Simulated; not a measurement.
# CdF₂: band gap by functional

CdF₂, cubic, space group Fm3̄m (No. 225), with a = 5.297 Å. Every run used the same cell, in the unnamed code. It was relaxed with LDA.

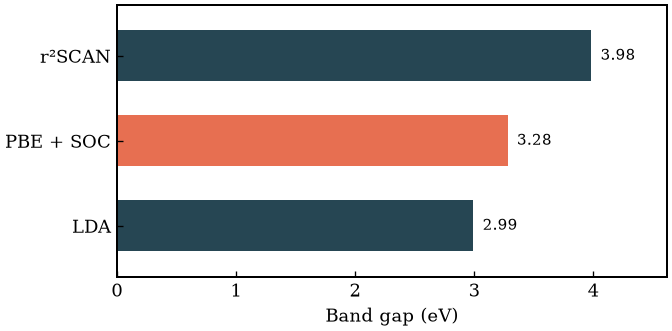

LDA gives the smallest gap, 2.99 eV, and r²SCAN the largest, 3.98 eV. All place the valence top at W and the conduction bottom at Γ.

Values given without a source come from calculations.

Wall times in the study that this comes from, which may hold more runs than are used here (LDA, CdF2, 3 atoms), all on 2 threads of Arm Neoverse V2, shared host:

| program | run | k-mesh | cutoff | dense mesh | runs | wall time |
| --- | --- | --- | --- | --- | --- | --- |
| unnamed code | SCF | 6×6×6 | 420 eV | – | 1 | 0.46 s |
| unnamed code | cell relaxation | 8×8×8 | 420 eV | – | 2 | 1.8 to 4 s each |
| unnamed code | SCF, dense-mesh levels and bands, from a saved state | 8×8×8 | 420 eV | 18×18×18 | 1 | 3.4 s |
| unnamed code | SCF and states at listed k-points, from a saved state | 8×8×8 | 420 eV | – | 3 | 0.9 to 2.5 s each |
| BoltzTraP2 | BoltzTraP2 interpolation and integration | – | – | 18×18×18 | 1 | 5.8 s |
| unnamed code | SCF and states at listed k-points | 6×6×6 | 420 eV | – | 4 | 0.66 to 1.4 s each |
| unnamed code | relaxation of atoms and states at listed k-points | 6×6×6 | 420 eV | – | 2 | 2.4 to 2.5 s each |
| unnamed code | DFPT phonons | 8×8×8 | 420 eV | – | 1 | 17 s |
